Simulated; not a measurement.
# Gd2Sn2O7: which magnetic order is lowest

A self-consistent run ends on one state, which hangs on the start. Several orders of Gd2Sn2O7 are therefore started and their energies compared.

Main program and level: unnamed code; PBEsol with U = 6 eV on Gd f; plane-wave spin-polarised DFT, collinear, default PAW files, self-consistent single point.

Experimental background.

“Magnetic ordering in Gd2Sn2O7: the archetypal Heisenberg pyrochlore antiferromagnet” (2006, arxiv:cond-mat/0602138) reports for Gd2Sn2O7, pyrochlore, by powder neutron diffraction, Rietveld refinement (160Gd-enriched powder, 0.1 K): moment (ordered moment per Gd3+) 6 ± 1 μB [Imprecise: scaled from magnetic to nuclear peaks, with uncertain Gd isotopic composition …].

## (1) The structure

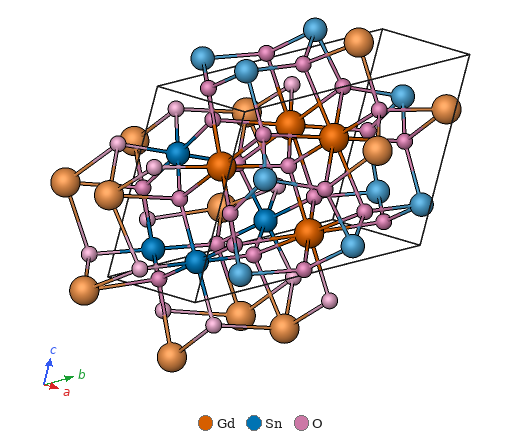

The starting structure, seen slightly off an axis (gadolinium orange, tin blue, oxygen pink). Some periodic images of atoms are drawn too.

## (2) Start 1: ferro ++++

A self-consistent run from these starting moments shows which magnetic state they lead to.

All moments start parallel, the simplest order.

input.yaml reads:

```yaml
crystal:
  lattice:
    - [0.0, 5.24458953, 5.24458953]
    - [5.24458953, 0.0, 5.24458953]
    - [5.24458953, 5.24458953, 0.0]
  atoms:
    - { symbol: Gd, position: [0.625, 0.625, 0.625], spin: 7.0 }
    - { symbol: Gd, position: [0.125, 0.625, 0.625], spin: 7.0 }
    - { symbol: Gd, position: [0.625, 0.625, 0.125], spin: 7.0 }
    - { symbol: Gd, position: [0.625, 0.125, 0.625], spin: 7.0 }
    - { symbol: Sn, position: [0.125, 0.125, 0.125] }
    - { symbol: Sn, position: [0.625, 0.125, 0.125] }
    - { symbol: Sn, position: [0.125, 0.125, 0.625] }
    - { symbol: Sn, position: [0.125, 0.625, 0.125] }
    - { symbol: O, position: [0.5, 0.5, 0.5] }
    - { symbol: O, position: [0.75, 0.75, 0.75] }
    - { symbol: O, position: [0.78923676, 0.78923676, 0.21076324] }
    - { symbol: O, position: [0.03923676, 0.03923676, 0.46076324] }
    - { symbol: O, position: [0.21076324, 0.78923676, 0.21076324] }
    - { symbol: O, position: [0.21076324, 0.78923676, 0.78923676] }
    - { symbol: O, position: [0.78923676, 0.21076324, 0.21076324] }
    - { symbol: O, position: [0.78923676, 0.21076324, 0.78923676] }
    - { symbol: O, position: [0.21076324, 0.21076324, 0.78923676] }
    - { symbol: O, position: [0.46076324, 0.03923676, 0.03923676] }
    - { symbol: O, position: [0.03923676, 0.46076324, 0.46076324] }
    - { symbol: O, position: [0.46076324, 0.46076324, 0.03923676] }
    - { symbol: O, position: [0.46076324, 0.03923676, 0.46076324] }
    - { symbol: O, position: [0.03923676, 0.46076324, 0.03923676] }
magnetization:
  spin_polarized: true
kpoints:
  mp_grid: { grid: [6, 6, 6] }
hamiltonian:
  xc: pbesol
  hubbard: { sites: [{ species: Gd, l: f, u_eff: 6.0 }] }
scf:
  occupations: { method: fermi_dirac, width: 0.02 }
  lower_state_search: "off"
checkpoint:
  write: ground.run
  compress: false
  write_wavefunctions: false
  write_every: 100000
```

Started as:

```
$ dft run input.yaml --threads 32 --pin off --max-ram 143360MiB --backend cuda --events-out ev --progress --plain --runs-dir out
```

Numbers of over 12 decimals in the logs are rounded to 6 here.

The program printed:

```text
Gd: projections on atomic orbitals take those of the free atom [Kr 4d10] 4f7 5s2 5p6 5d1 6s2, of charge +0.00 (hamiltonian.pseudopotentials.projection_atoms); the dataset's partial waves leave at most 2.5e-4 of an orbital's norm unspanned inside its sphere
Sn: projections on atomic orbitals take those of the free atom [Kr] 4d10 5s2 5p2, of charge +0.00 (hamiltonian.pseudopotentials.projection_atoms); the dataset's partial waves leave at most 5.0e-6 of an orbital's norm unspanned inside its sphere
O: projections on atomic orbitals take those of the free atom [He] 2s2 2p4, of charge +0.00 (hamiltonian.pseudopotentials.projection_atoms); the dataset's partial waves leave at most 1.9e-8 of an orbital's norm unspanned inside its sphere
Engine: dft, aarch64-unknown-linux-gnu
Pseudopotentials: kind: paw
Pseudopotential: Gd, paw, valence charge 18, recommended cutoff 420 eV (normal), Gd.paw
Pseudopotential: Sn, paw, valence charge 14, recommended cutoff 420 eV (normal), Sn.paw
Pseudopotential: O, paw, valence charge 6, recommended cutoff 420 eV (normal), O.paw
Functional definition: PBEsol
  exchange = pbesol_x
  correlation = pbesol_c
device memory: the entry about to start is reckoned to put 21.9 GiB on a device that reports 182.5 GiB free
GPU FFT provider: cuFFT
GPU libraries: cuBLAS 13.8.1, cuFFT 12.4.0, cuSOLVER 12.3.2
GPU matrix products: emulated (plane waves: as basis.precision tells), large ones in fixed point in workspaces of 1.00 GiB
Crystal: 22 atoms, lattice volume = 288.512 Å³
Basis set: ecut = 420 eV, 5673 PW (Γ)
Bands: 144, of which v1, the nominal top of the filled ones, is band 106 counted from 1 (105 counted from 0)
Symmetry: 48 space group operations
Space group: Fd-3m (ITA 227), of the structure as read, at distance tolerance 6.6e-5 Å
Magnetic group: BNS 227.128 (UNI 1630), of the structure as read, at distance tolerance 6.6e-5 Å
k-points: 16 of 216
Non-local potential: Gd, projectors of the file, l = 0: 3, l = 1: 2, l = 2: 2, l = 3: 3
Non-local potential: Sn, projectors of the file, l = 0: 2, l = 1: 2, l = 2: 2, l = 3: 2
Non-local potential: O, projectors of the file, l = 0: 2, l = 1: 2, l = 2: 1
PAW form: soft (Blöchl's): semilocal exchange-correlation on the pseudo side does not see the compensation charge
PAW frozen core: Gd, regenerated for the run's functional, and the local potential with it (the file was generated under x = pbe(κ = 0.804, μ = 0.219515), c = pbe(β = 0.066725))
PAW frozen core: Sn, regenerated for the run's functional, and the local potential with it (the file was generated under x = pbe(κ = 0.804, μ = 0.219515), c = pbe(β = 0.066725))
PAW frozen core: O, regenerated for the run's functional, and the local potential with it (the file was generated under x = pbe(κ = 0.804, μ = 0.219515), c = pbe(β = 0.066725))
PAW one-centre angular grid: Gd, 590 points (default); XC on 64 Gauss nodes
PAW one-centre angular grid: Sn, 590 points (default); XC on 64 Gauss nodes
PAW one-centre angular grid: O, 110 points (default); XC on 64 Gauss nodes
Initial density: superposition of atomic densities (chi_scale 0.1, normalization cell, long waves kept (reshape's long-wave potential 0.17 eV rms))
Starting moments: Σ|m| = 28 μB on 4 of 22 sites
Initial wavefunctions: pseudopotential atomic-orbital guess
GPU buffer pool allocated for 125000 grid points (all kernels)
GPU transforms: local potential and band sums: pruned to the plane-wave sphere, on 50×50×50
Functional: x = pbesol(κ = 0.804, μ = 0.123457), c = pbesol(β = 0.046)
SCF iter   1: F=—  HF=-68581.109685 eV  |F-HF|=—  |Δ(HF+E_count)|=         —  Δρ=1.88e-1 (↑1.88e-1 ↓9.96e-2)  dr2=2.00e2  dr2_m=3.62e1  M=24.101 μB ∫|m|=24.323 μB  β_m=1.00  ethr=3.10e-3  ⟨swp⟩=5.9  Hψ=16121  notcnv=0  defer=93
preconditioner: auto → Kerker (q_TF=auto, 2.592 Å⁻¹)  [metal: Δε(μ)=0.001 eV  Ē_g=14.203 eV  σ=0.020 eV  W_gap=0.01  n_scr=64 (ndim 8)  ℏωp=31.2 eV  f_vac=0.000  D(μ)=79.50/eV (n_scr^D=1686)]
spin=Collinear: Kerker preconditioning applied to the charge; magnetization (m = ρ↑ − ρ↓) channel mixes plain (no charge-response kernel on spin).
SCF iter   2: F=—  HF=-68583.798631 eV  |F-HF|=—  |Δ(HF+E_count)|=    2.69e0  Δρ=1.33e-1 (↑8.44e-2 ↓1.33e-1)  dr2=2.08e1  dr2_m=2.86e1  M=28.000 μB ∫|m|=28.312 μB  β_m=1.00  ethr=3.10e-3  ⟨swp⟩=4.0  Hψ=11162  notcnv=0  defer=552
preconditioner: auto → Resta (q_TF=auto, 2.592 Å⁻¹)  ε∞=5.0  [insulator: Δε(μ)=3.196 eV  Ē_g=15.651 eV  σ=0.020 eV  W_gap=1.00  n_scr=64 (ndim 8)  ℏωp=31.2 eV  f_vac=0.000  D(μ)=0.00/eV (n_scr^D=0)  ε∞_Penn≈5.0]
spin=Collinear: Resta preconditioning applied to the charge; magnetization (m = ρ↑ − ρ↓) channel mixes plain (no charge-response kernel on spin).
SCF iter   3: F=—  HF=-68569.041210 eV  |F-HF|=—  |Δ(HF+E_count)|=    1.48e1  Δρ=3.01e-2 (↑2.17e-2 ↓3.01e-2)  dr2=9.47e0  dr2_m=2.24e-1  M=28.000 μB ∫|m|=28.477 μB  β_m=1.00  ethr=3.10e-3  ⟨swp⟩=3.7  Hψ=10253  notcnv=0  defer=650
SCF iter   4: F=—  HF=-68576.437081 eV  |F-HF|=—  |Δ(HF+E_count)|=    7.40e0  Δρ=1.40e-2 (↑1.40e-2 ↓1.23e-2)  dr2=2.12e0  dr2_m=2.22e-2  M=28.000 μB ∫|m|=28.279 μB  β_m=1.00  ethr=3.10e-3  ⟨swp⟩=3.9  Hψ=10563  notcnv=0  defer=658
SCF iter   5: F=—  HF=-68580.097686 eV  |F-HF|=—  |Δ(HF+E_count)|=    3.66e0  Δρ=5.18e-3 (↑5.18e-3 ↓4.33e-3)  dr2=1.78e-1  dr2_m=3.10e-2  M=28.000 μB ∫|m|=28.354 μB  β_m=1.00  ethr=9.99e-4  ⟨swp⟩=4.3  Hψ=10831  notcnv=0  defer=622
SCF iter   6: F=—  HF=-68581.977518 eV  |F-HF|=—  |Δ(HF+E_count)|=    1.88e0  Δρ=2.99e-3 (↑2.99e-3 ↓2.52e-3)  dr2=7.60e-2  dr2_m=1.45e-3  M=28.000 μB ∫|m|=28.384 μB  β_m=1.00  ethr=8.38e-5  ⟨swp⟩=3.4  Hψ=9795  notcnv=0  defer=620
SCF iter   7: F=—  HF=-68583.022463 eV  |F-HF|=—  |Δ(HF+E_count)|=    1.04e0  Δρ=2.42e-3 (↑2.42e-3 ↓1.65e-3)  dr2=2.97e-2  dr2_m=1.59e-3  M=28.000 μB ∫|m|=28.401 μB  β_m=0.30  ethr=3.58e-5  ⟨swp⟩=4.7  Hψ=10315  notcnv=0  defer=608
Mixer restart at iter 7: flushing history
spin-set hold released at iteration 7 (site moments contracting): the magnetisation degrees of freedom join the quasi-Newton model from the next iteration; the mixer history was flushed
SCF iter   8: F=—  HF=-68583.514093 eV  |F-HF|=—  |Δ(HF+E_count)|=   4.92e-1  Δρ=1.32e-3 (↑1.32e-3 ↓1.00e-3)  dr2=7.42e-3  dr2_m=1.04e-3  M=28.000 μB ∫|m|=28.398 μB  β_m=0.65  ethr=1.40e-5  ⟨swp⟩=2.9  Hψ=8577  notcnv=0  defer=609
SCF iter   9: F=—  HF=-68584.039218 eV  |F-HF|=—  |Δ(HF+E_count)|=   5.25e-1  Δρ=1.74e-3 (↑1.74e-3 ↓6.74e-4)  dr2=9.84e-3  dr2_m=1.74e-3  M=28.000 μB ∫|m|=28.398 μB  β_m=0.55  ethr=3.50e-6  ⟨swp⟩=4.3  Hψ=10326  notcnv=0  defer=611
SCF iter  10: F=—  HF=-68584.030220 eV  |F-HF|=—  |Δ(HF+E_count)|=   9.00e-3  Δρ=3.56e-4 (↑3.56e-4 ↓2.93e-4)  dr2=2.45e-4  dr2_m=2.33e-4  M=28.000 μB ∫|m|=28.399 μB  β_m=0.78  ethr=3.50e-6  ⟨swp⟩=3.6  Hψ=9323  notcnv=0  defer=607
SCF iter  11: F=—  HF=-68584.029923 eV  |F-HF|=—  |Δ(HF+E_count)|=   2.96e-4  Δρ=1.07e-4 (↑1.07e-4 ↓1.05e-4)  dr2=8.64e-5  dr2_m=1.53e-5  M=28.000 μB ∫|m|=28.402 μB  β_m=0.89  ethr=1.16e-7  ⟨swp⟩=2.0  Hψ=7356  notcnv=0  defer=607
SCF iter  12: F=—  HF=-68584.030400 eV  |F-HF|=—  |Δ(HF+E_count)|=   4.77e-4  Δρ=9.38e-5 (↑9.38e-5 ↓8.28e-5)  dr2=6.62e-5  dr2_m=2.01e-7  M=28.000 μB ∫|m|=28.403 μB  β_m=0.72  ethr=4.08e-8  ⟨swp⟩=2.6  Hψ=7304  notcnv=0  defer=607
SCF iter  13: F=—  HF=-68584.030388 eV  |F-HF|=—  |Δ(HF+E_count)|=   1.23e-5  Δρ=1.62e-5 (↑1.41e-5 ↓1.62e-5)  dr2=3.66e-6  dr2_m=1.34e-7  M=28.000 μB ∫|m|=28.404 μB  β_m=0.86  ethr=3.12e-8  ⟨swp⟩=2.0  Hψ=6884  notcnv=0  defer=607
SCF iter  14: F=—  HF=-68584.030389 eV  |F-HF|=—  |Δ(HF+E_count)|=   1.69e-6  Δρ=1.12e-5 (↑1.12e-5 ↓1.05e-5)  dr2=1.01e-6  dr2_m=5.10e-9  M=28.000 μB ∫|m|=28.404 μB  β_m=0.69  ethr=1.73e-9  ⟨swp⟩=2.0  Hψ=6681  notcnv=0  defer=607
SCF iter  15: F=-68584.030389 eV  HF=-68584.030389 eV  |F-HF|=9.02e-10  |Δ(HF+E_count)|=   2.14e-7  Δρ=1.34e-6 (↑1.03e-6 ↓1.34e-6)  dr2=7.73e-9  dr2_m=1.18e-9  M=28.000 μB ∫|m|=28.404 μB  ethr=4.72e-11  ⟨swp⟩=2.0  Hψ=12995  notcnv=0
SCF 1 converged in 15 iterations: F = -68584.030389 eV  dr2 = 7.73e-9
  greatest PAW one-centre occupation: 0.998 electrons in one spin orbital (limit 2), on the Gd atom at site 3 (counted from 0), in its partial waves of l = 0
SCF converged after 15 iterations
Magnetization: 28.0000 μB (120.0000 up, 92.0000 down)
Absolute magnetization: 28.4031 μB (∫|ρ↑−ρ↓|, with the PAW one-centre terms)
Spin contamination: 0.0291 ħ² per cell (⟨S²⟩ above its minimum at these occupations)
Per-site moments (μB) at R_I (Å): [(6.845091, 0.936777), (6.845091, 0.936777), (6.845091, 0.936777), (6.845091, 0.936777), (0.000486776, 0.850137), (0.000486776, 0.850137), (0.000486776, 0.850137), (0.000486776, 0.850137), (-0.027205, 0.936777), (-0.027205, 0.936777), (-0.010770, 0.850137), (-0.010770, 0.850137), (-0.010770, 0.850137), (-0.010770, 0.850137), (-0.010770, 0.850137), (-0.010770, 0.850137), (-0.010770, 0.850137), (-0.010770, 0.850137), (-0.010770, 0.850137), (-0.010770, 0.850137), (-0.010770, 0.850137), (-0.010770, 0.850137)]
Free energy (F): -68584.030389 eV
Harris-Foulkes:  -68584.030389 eV  (|F-HF|=9.02e-10)
Internal energy: -68584.030389 eV  (E = F + TS)
E sigma→0 (E₀):  -68584.030389 eV
Fermi energy:    11.778555 eV
--- Per-component energies (eV) ---
  E_band       = -178.253611
  E_kinetic    = 4828.275935
  E_local      = -14808.855784  (includes V_loc(G=0)·N_el)
  E_nonlocal   = 1725.086317
  E_hartree    = 6636.221603
  E_xc         = -3461.331035
  E_vxc        = -2707.120901  (∫ρ·V_xc dr)
  E_hubbard    = 0.567863  (on-site DFT+U / exact-exchange correction)
  E_vhub       = -83.364410  (the Hubbard potential's part of the band-sum identity)
  E_paw        = -43821.515828  (= ΣΔE_a)
  E_vpaw       = -2404.744289  (= ΣTr[D̂ρ^β])
  E_aug_tail   = 0.034026  (compensation charges beyond the density's cutoff)
  E_ewald      = -19686.791557
  E_core_change = 4.278073  (= ΣΔE_core)
  E_smearing   = -0.000000  (= −TS)
  E_closure    = 0.000000  (closes the sum)
  Σ components = -68584.030389   (vs F -68584.030389, Δ=0.00e0)
Occupation matrices written to <dir>
```

It took 3.2 s on 1 × NVIDIA GB200 with 32 threads of Arm Neoverse V2, shared host; peak memory 1.3 GiB; 17 s of CPU time.

Site moment by atom:

| atom | site moment (μB) |
| --- | --- |
| Gd1 | 6.85 |
| Gd2 | 6.85 |
| Gd3 | 6.85 |
| Gd4 | 6.85 |
| Sn5 | 0.00 |
| Sn6 | 0.00 |
| Sn7 | 0.00 |
| Sn8 | 0.00 |
| O9 | -0.03 |
| O10 | -0.03 |
| O11 | -0.01 |
| O12 | -0.01 |
| O13 | -0.01 |
| O14 | -0.01 |
| O15 | -0.01 |
| O16 | -0.01 |
| O17 | -0.01 |
| O18 | -0.01 |
| O19 | -0.01 |
| O20 | -0.01 |
| O21 | -0.01 |
| O22 | -0.01 |

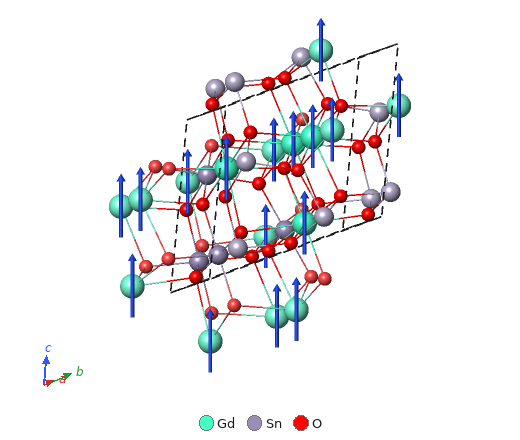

Site moment as arrows, the longest 6.85 μB. Up and down stand for the sign. Arrows give size and sign along the axis of quantisation, drawn up and down the page. Some periodic images of atoms are drawn too.

The run ends ferromagnetic, with moments up to 6.85 μB.

## (3) Start 2: antiferro ++−−

Opposed moments come next; the k mesh has the same density, so that energies compare.

Edit input.yaml of step 2 so:

```diff
@@ -8,4 +8,4 @@
     - { symbol: Gd, position: [0.125, 0.625, 0.625], spin: 7.0 }
-    - { symbol: Gd, position: [0.625, 0.625, 0.125], spin: 7.0 }
-    - { symbol: Gd, position: [0.625, 0.125, 0.625], spin: 7.0 }
+    - { symbol: Gd, position: [0.625, 0.625, 0.125], spin: -7.0 }
+    - { symbol: Gd, position: [0.625, 0.125, 0.625], spin: -7.0 }
     - { symbol: Sn, position: [0.125, 0.125, 0.125] }
```

The program printed:

```text
[...]
GPU FFT provider: cuFFT
GPU libraries: cuBLAS 13.8.1, cuFFT 12.4.0, cuSOLVER 12.3.2
[...]
Crystal: 22 atoms, lattice volume = 288.512 Å³
Basis set: ecut = 420 eV, 5673 PW (Γ)
Bands: 144, of which v1, the nominal top of the filled ones, is band 106 counted from 1 (105 counted from 0)
Symmetry: 8 space group operations
[...]
k-points: 46 of 216
[...]
Starting moments: Σ|m| = 28 μB on 4 of 22 sites
Starting magnetic order: altermagnet, d-wave, planar spin-momentum locking; spin-degenerate planes through Γ normal to [1 -1 1], [1 1 -1] of the run's lattice
[...]
GPU buffer pool allocated for 125000 grid points (all kernels)
[...]
SCF iter   1: F=—  HF=-68581.451193 eV  |F-HF|=—  |Δ(HF+E_count)|=         —  Δρ=1.50e-1 (↑1.50e-1 ↓1.50e-1)  dr2=2.02e2  dr2_m=3.57e1  M=0.000 μB ∫|m|=23.714 μB  β_m=1.00  ethr=3.10e-3  ⟨swp⟩=6.0  Hψ=46243  notcnv=0  defer=563
[...]
SCF iter  15: F=-68584.034751 eV  HF=-68584.034751 eV  |F-HF|=7.17e-9  |Δ(HF+E_count)|=   1.57e-7  Δρ=1.39e-6 (↑1.38e-6 ↓1.39e-6)  dr2=1.31e-8  dr2_m=6.20e-10  M=0.000 μB ∫|m|=28.306 μB  ethr=4.72e-11  ⟨swp⟩=2.0  Hψ=35881  notcnv=0
SCF 1 converged in 15 iterations: F = -68584.034751 eV  dr2 = 1.31e-8
[...]
SCF converged after 15 iterations
Magnetization: 0.0000 μB (106.0000 up, 106.0000 down)
Absolute magnetization: 28.3096 μB (∫|ρ↑−ρ↓|, with the PAW one-centre terms)
[...]
Per-site moments (μB) at R_I (Å): [(6.844931, 0.936777), (6.844931, 0.936777), (-6.844931, 0.936777), (-6.844931, 0.936777), (-0.000121365, 0.850137), (-0.000121365, 0.850137), (0.000121368, 0.850137), (0.000121368, 0.850137), (-1.2341585599015941e-7, 0.936777), (-1.2341585555243227e-7, 0.936777), (-5.370713103796258e-8, 0.850137), (-5.3707130782855915e-8, 0.850137), (-5.370713062112534e-8, 0.850137), (-0.011069, 0.850137), (0.011069, 0.850137), (-5.370713078169879e-8, 0.850137), (-5.3707130842170714e-8, 0.850137), (0.011069, 0.850137), (-0.011069, 0.850137), (-5.370713085103067e-8, 0.850137), (-5.370713052316417e-8, 0.850137), (-5.370713082165024e-8, 0.850137)]
Free energy (F): -68584.034751 eV
[...]
Internal energy: -68584.034751 eV  (E = F + TS)
E sigma→0 (E₀):  -68584.034751 eV
Fermi energy:    11.794452 eV
[...]
Occupation matrices written to <dir>
```

Wall time 3.9 s (1 × NVIDIA GB200 with 32 threads); peak memory 1.8 GiB; 43 s of CPU time.

Site moment by atom:

| atom | site moment (μB) |
| --- | --- |
| Gd1 | 6.84 |
| Gd2 | 6.84 |
| Gd3 | -6.84 |
| Gd4 | -6.84 |
| Sn5 | 0.00 |
| Sn6 | 0.00 |
| Sn7 | 0.00 |
| Sn8 | 0.00 |
| O9 | 0.00 |
| O10 | 0.00 |
| O11 | 0.00 |
| O12 | 0.00 |
| O13 | 0.00 |
| O14 | -0.01 |
| O15 | 0.01 |
| O16 | 0.00 |
| O17 | 0.00 |
| O18 | 0.01 |
| O19 | -0.01 |
| O20 | 0.00 |
| O21 | 0.00 |
| O22 | 0.00 |

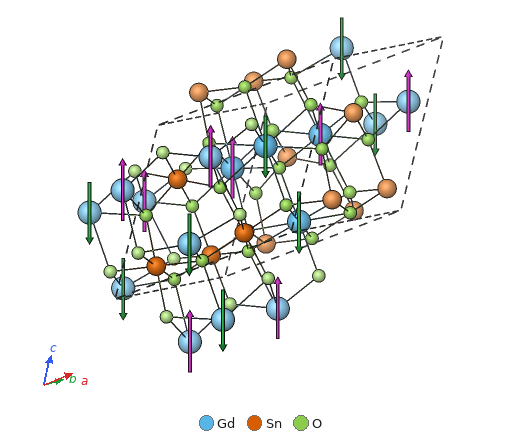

Site moment as arrows, the longest 6.84 μB. Up and down stand for the sign. Arrows give size and sign along the axis of quantisation, drawn up and down the page. The two directions have two colours. Some periodic images of atoms are drawn too.

The run ends antiferromagnetic, with moments up to 6.84 μB, 0.198 meV an atom below the first run in free energy.

[end of part 1 of 2]

[Logs and program files are shortened in this print: banners, set-up blocks, solver, clock and traceback lines can be left out without a mark of their own.]

[Logs are printed without paths, hosts, clocks, repeated set-up lines and the standing remarks that a program may print on its own settings, such as how far it seeks lower states.]

[Hosts, paths, dates, database ids (printed as entryN), source tags and the programs' standing remarks are cut or masked in the printed files.]

[Where a cell is said to come from a database of computed structures, the database is the Materials Project.]
